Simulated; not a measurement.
# Which axis? Three views of CaIrO₃

CaIrO₃, orthorhombic, space group Cmcm (No. 63), with a = 3.166 Å, b = 9.713 Å and c = 7.249 Å. This is the relaxed structure, by r²SCAN with rVV10 dispersion.

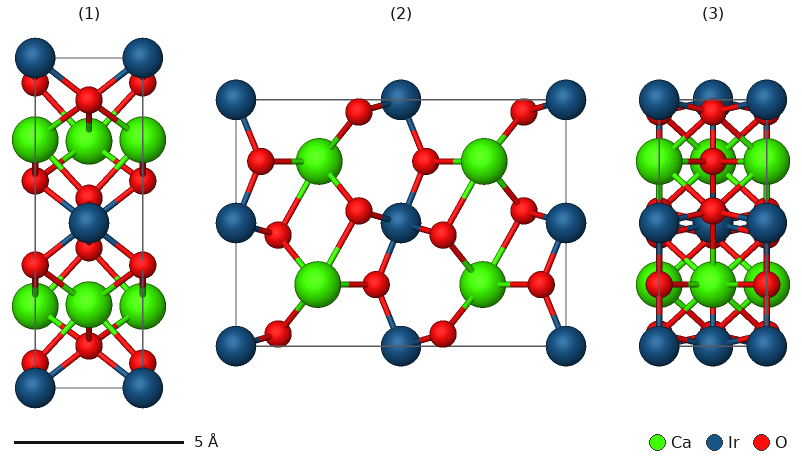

## Read from the plot

1. Panel (1) looks down which axis?
2. Panel (2) looks down which axis?
3. Panel (3) looks down which axis?

## Answers

1. Down c: its outline is spanned by a and b (3.17 by 9.71 Å), which the scale bar confirms.
2. Down a: its outline is spanned by b and c (9.71 by 7.25 Å), which the scale bar confirms.
3. Down b: its outline is spanned by a and c (3.17 by 7.25 Å), which the scale bar confirms.

Atoms that lie behind one another merge in such a view: the 39 balls drawn show at 25 places down a, 27 places down b and 23 places down c.

The run (cell relaxation, r2SCAN+rVV10, CaIrO3, 10 atoms, k-mesh 9×9×4, cutoff 500 eV) took 57 s on 8 threads of Arm Neoverse V1, shared host.
